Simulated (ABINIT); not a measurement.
Positron calculation of Re (part 1 of 2)

System: Re (P6₃/mmc, 2 atoms in the cell).
Method: Kohn-Sham DFT of a periodic cell, PBE, JTH PAW PBE v2.0, no spin polarisation (ABINIT 10.8.3).

The structure derives from an entry of the Crystallography Open Database.

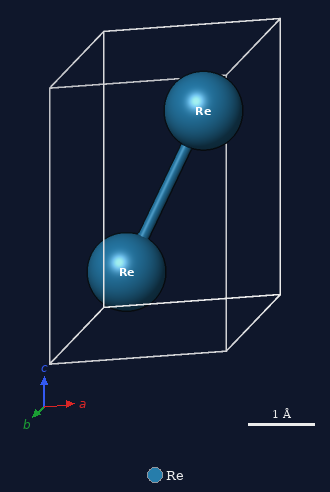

*The input geometry (ball-and-stick view of the cell of the calculation, seen at an oblique angle). An atom can appear more than once, as a periodic image.*

### Results in brief

```csv
quantity,value
outcome,converged
space group (tolerance 0.01 Å),P6₃/mmc (194)
electrons treated,30
free energy,−4366.4343 eV
positron lifetime (one of the program's estimates),96.3 ps
Fermi energy,10.267 eV
gap on the k-point mesh,none (metallic)
pressure,5.31 GPa
largest force (length of the vector),under 0.001 eV/Å
hardware,"1 thread of Arm Neoverse V2, 24 GiB of memory available, shared host"
```

### Notes

Points of doubt noted for this run: cutoff too low for stress; PAW basis incomplete for positron. Spin–orbit coupling is left out, which matters for Re. The cell is under a pressure of 5.3 GPa at this level, so it is not at its equilibrium volume.

### Input file
```
# Datasets
ndtset 2

# Pseudopotentials
pp_dirpath "./"
pseudos "Re.GGA_PBE-JTH.xml"

# Structure
acell 2.7608 2.7608 4.4582 Angstrom
rprim
     1.0000000000     0.0000000000     0.0000000000
    -0.5000000000     0.8660254038     0.0000000000
     0.0000000000     0.0000000000     1.0000000000
ntypat 1
znucl 75
natom 2
typat 1 1
xred
            2/3            1/3            3/4
            1/3            2/3            1/4

# Plane-wave basis
ecut 19.0
pawecutdg 38.0

# Exchange and correlation
ixc 11

# SCF cycle
nstep 80

# Output
iomode 3
prteig 0
prtebands 0
prtwf 0

# Dataset 1: electrons
kptopt1 1
ngkpt1 8 8 4
nshiftk1 1
shiftk1 0.0 0.0 0.0
nband1 19
occopt1 4
tsmear1 0.2 eV
tolvrs1 1.0e-10
prtden1 1

# Dataset 2: positron in the electrons' density
positron2 1
ixcpositron2 11
getden2 1
kptopt2 0
nkpt2 1
kpt2 0.0 0.0 0.0
nband2 1
occopt2 2
occ2 1.0
posocc2 1.0
toldfe2 1.0e-7
nline2 10
nnsclo2 2
optforces2 0
optstress2 0
prtden2 0
```

Launched with:
```bash
abinit run.abi > log 2>&1
```

### Output
```
.Version 10.8.3 of ABINIT
 DATASET    1 : space group P6_3/m m c (#194); Bravais hP (primitive hexag.)
================================================================================
 Values of the parameters that define the memory need for DATASET  1.
     intxc =       0    ionmov =       0      iscf =      17    lmnmax =      18
     lnmax =       6     mgfft =      36  mpssoang =       3    mqgrid =    3001
     natom =       2  nloc_mem =       2    nspden =       1   nspinor =       1
    nsppol =       1      nsym =      24    n1xccc =       1    ntypat =       1
    occopt =       4   xclevel =       2
       mpw =         796          nfft =       20736          nkpt =          30
 PAW method is used; the additional fine FFT grid is defined by:
   mgfftf=        48    nfftf =     43200
================================================================================
================================================================================

 DATASET    2 : space group P6_3/m m c (#194); Bravais hP (primitive hexag.)
================================================================================
 Values of the parameters that define the memory need for DATASET  2.
     intxc =       0    ionmov =       0      iscf =      17    lmnmax =      18
     lnmax =       6     mgfft =      36  mpssoang =       3    mqgrid =    3001
     natom =       2  nloc_mem =       2    nspden =       1   nspinor =       1
    nsppol =       1      nsym =      24    n1xccc =       1    ntypat =       1
    occopt =       2   xclevel =       2
       mpw =         393          nfft =       20736          nkpt =           1
 PAW method is used; the additional fine FFT grid is defined by:
   mgfftf=        48    nfftf =     43200
================================================================================
================================================================================

--------------------------------------------------------------------------------
------------- Echo of variables that govern the present computation ------------
--------------------------------------------------------------------------------
 -outvars: echo values of preprocessed input variables --------
            acell      5.2171558884E+00  5.2171558884E+00  8.4247770145E+00 Bohr
              amu      1.86207000E+02
             ecut      1.90000000E+01 Hartree
           getden1          0
           getden2          1
              ixc          11
      ixcpositron1          1
      ixcpositron2         11
           jdtset        1    2
           kptopt1          1
           kptopt2          0
         kptrlatt        8    0    0      0    8    0      0    0    4
          kptrlen1     3.36991081E+01
          kptrlen2     3.00000000E+01
            natom           2
            nband1         19
            nband2          1
           ndtset           2
            ngfft          24      24      36
          ngfftdg          30      30      48
             nkpt1         30
             nkpt2          1
            nline1          4
            nline2         10
           nnsclo1          0
           nnsclo2          2
            nstep          80
             nsym          24
           ntypat           1
           occopt1          4
           occopt2          2
        optforces1          2
        optforces2          0
        optstress1          1
        optstress2          0
        pawecutdg      3.80000000E+01 Hartree
         positron1          0
         positron2          1
           prtden1          1
           prtden2          0
        prtebands           0
           prteig           0
            prtwf           0
            rprim      1.0000000000E+00  0.0000000000E+00  0.0000000000E+00
                      -5.0000000000E-01  8.6602540380E-01  0.0000000000E+00
                       0.0000000000E+00  0.0000000000E+00  1.0000000000E+00
           shiftk1     0.00000000E+00  0.00000000E+00  0.00000000E+00
           shiftk2     5.00000000E-01  5.00000000E-01  5.00000000E-01
          spgroup         194
           toldfe1     0.00000000E+00 Hartree
           toldfe2     1.00000000E-07 Hartree
           tolvrs1     1.00000000E-10
           tolvrs2     0.00000000E+00
           tsmear1     7.34986444E-03 Hartree
           tsmear2     1.00000000E-02 Hartree
            typat      1  1
           useylm           1
           xangst      1.3804000000E+00  7.9697431160E-01  3.3436500000E+00
                       2.3836161112E-17  1.5939486232E+00  1.1145500000E+00
            xcart      2.6085779442E+00  1.5060631783E+00  6.3185827609E+00
                       4.5043816396E-17  3.0121263566E+00  2.1061942536E+00
             xred      6.6666666667E-01  3.3333333333E-01  7.5000000000E-01
                       3.3333333333E-01  6.6666666667E-01  2.5000000000E-01
            znucl       75.00000

================================================================================

 chkinp: Checking input parameters for consistency, jdtset=   1.

 chkinp: Checking input parameters for consistency, jdtset=   2.

================================================================================
== DATASET  1 ==================================================================

--- !DatasetInfo
iteration_state: {dtset: 1, }
dimensions: {natom: 2, nkpt: 30, mband: 19, nsppol: 1, nspinor: 1, nspden: 1, mpw: 796, }
cutoff_energies: {ecut:  19.0, pawecutdg:  38.0, }
electrons: {nelect:   3.00000000E+01, charge:   0.00000000E+00, occopt:   4.00000000E+00, tsmear:   7.34986444E-03, }
meta: {optdriver: 0, ionmov: 0, optcell: 0, iscf: 17, paral_kgb: 0, }
...

 Exchange-correlation functional for the present dataset will be:
  GGA: Perdew-Burke-Ernzerhof functional - ixc=11
  J.P.Perdew, K.Burke, M.Ernzerhof, PRL 77, 3865 (1996)

 Real(R)+Recip(G) space primitive vectors, cartesian coordinates (Bohr,Bohr^-1):
 R(1)=  5.2171559  0.0000000  0.0000000  G(1)=  0.1916753  0.1106638  0.0000000
 R(2)= -2.6085779  4.5181895  0.0000000  G(2)=  0.0000000  0.2213276  0.0000000
 R(3)=  0.0000000  0.0000000  8.4247770  G(3)=  0.0000000  0.0000000  0.1186975
 Unit cell volume ucvol=  1.9858968E+02 bohr^3
 Angles (23,13,12)=  9.00000000E+01  9.00000000E+01  1.20000000E+02 degrees

 Coarse grid specifications (used for wave-functions):

 getcut: wavevector=  0.0000  0.0000  0.0000  ngfft=  24  24  36
         ecut(hartree)=     19.000   => boxcut(ratio)=   2.17772

 Fine grid specifications (used for densities):

 getcut: wavevector=  0.0000  0.0000  0.0000  ngfft=  30  30  48
         ecut(hartree)=     38.000   => boxcut(ratio)=   2.05317

--- Pseudopotential description ------------------------------------------------
- pspini: atom type   1  psp file is ./Re.GGA_PBE-JTH.xml
 Pseudopotential format is: paw10
 basis_size (lnmax)=  6 (lmn_size= 18), orbitals=   0   0   1   1   2   2
 Spheres core radius: rc_sph= 2.21457510
 Shapefunction is BESSEL type: shapef(r,l)=aa(1,l)*jl(q(1,l)*r)+aa(2,l)*jl(q(2,l)*r)
 Radius for shape functions =  2.01218764
 Compensation charge density is not taken into account in XC energy/potential

   2.89580778E+03                                ecore*ucvol(ha*bohr**3)
--------------------------------------------------------------------------------

================================================================================

--- !BeginCycle
iteration_state: {dtset: 1, }
solver: {iscf: 17, nstep: 80, nline: 4, wfoptalg: 10, }
tolerances: {tolvrs: 1.00E-10, }
...

     iter   Etot(hartree)      deltaE(h)  residm     nres2
 ETOT  1  -159.70964830289    -1.597E+02 2.382E+00 7.501E+00
 ETOT  2  -160.46336115790    -7.537E-01 4.451E-02 1.200E+00
 ETOT  3  -160.46341659150    -5.543E-05 4.754E-03 3.242E-01
 ETOT  4  -160.46350202037    -8.543E-05 8.857E-04 2.901E-03
 ETOT  5  -160.46350038972     1.631E-06 6.612E-05 1.802E-04
 ETOT  6  -160.46350075457    -3.648E-07 1.256E-04 1.122E-05
 ETOT  7  -160.46350074695     7.620E-09 3.481E-05 9.363E-07
 ETOT  8  -160.46350074603     9.217E-10 1.939E-05 1.521E-08
 ETOT  9  -160.46350074602     7.020E-12 1.898E-05 1.636E-09
 ETOT 10  -160.46350074602     9.095E-13 1.035E-05 4.687E-12

 At SCF step   10       nres2   =  4.69E-12 < tolvrs=  1.00E-10 =>converged.

 Cartesian components of stress tensor (hartree/bohr^3)
  sigma(1 1)= -1.46733546E-04  sigma(3 2)=  0.00000000E+00
  sigma(2 2)= -1.46733549E-04  sigma(3 1)=  0.00000000E+00
  sigma(3 3)= -2.47756133E-04  sigma(2 1)=  0.00000000E+00

--- !ResultsGS
iteration_state: {dtset: 1, }
comment   : Summary of ground state results
lattice_vectors:
- [  5.2171559,   0.0000000,   0.0000000, ]
- [ -2.6085779,   4.5181895,   0.0000000, ]
- [  0.0000000,   0.0000000,   8.4247770, ]
lattice_lengths: [   5.21716,    5.21716,    8.42478, ]
lattice_angles: [ 90.000,  90.000, 120.000, ] # degrees, (23, 13, 12)
lattice_volume:   1.9858968E+02
convergence: {deltae:  9.095E-13, res2:  4.687E-12, residm:  1.035E-05, diffor: null, }
etotal    :  -1.60463501E+02
entropy   :   0.00000000E+00
fermie    :   3.77312220E-01
cartesian_stress_tensor: # hartree/bohr^3
- [ -1.46733546E-04,   0.00000000E+00,   0.00000000E+00, ]
- [  0.00000000E+00,  -1.46733549E-04,   0.00000000E+00, ]
- [  0.00000000E+00,   0.00000000E+00,  -2.47756133E-04, ]
pressure_GPa:   5.3078E+00
xred      :
- [  6.6667E-01,   3.3333E-01,   7.5000E-01, Re]
- [  3.3333E-01,   6.6667E-01,   2.5000E-01, Re]
cartesian_forces: # hartree/bohr
- [ -0.00000000E+00,  -0.00000000E+00,  -0.00000000E+00, ]
- [ -0.00000000E+00,  -0.00000000E+00,  -0.00000000E+00, ]
force_length_stats: {min:   0.00000000E+00, max:   0.00000000E+00, mean:   0.00000000E+00, }
...

 Integrated electronic density in atomic spheres:
 ------------------------------------------------
 Atom  Sphere_radius  Integrated_density
    1        2.21458         12.10346186
    2        2.21458         12.10346186

================================================================================
```
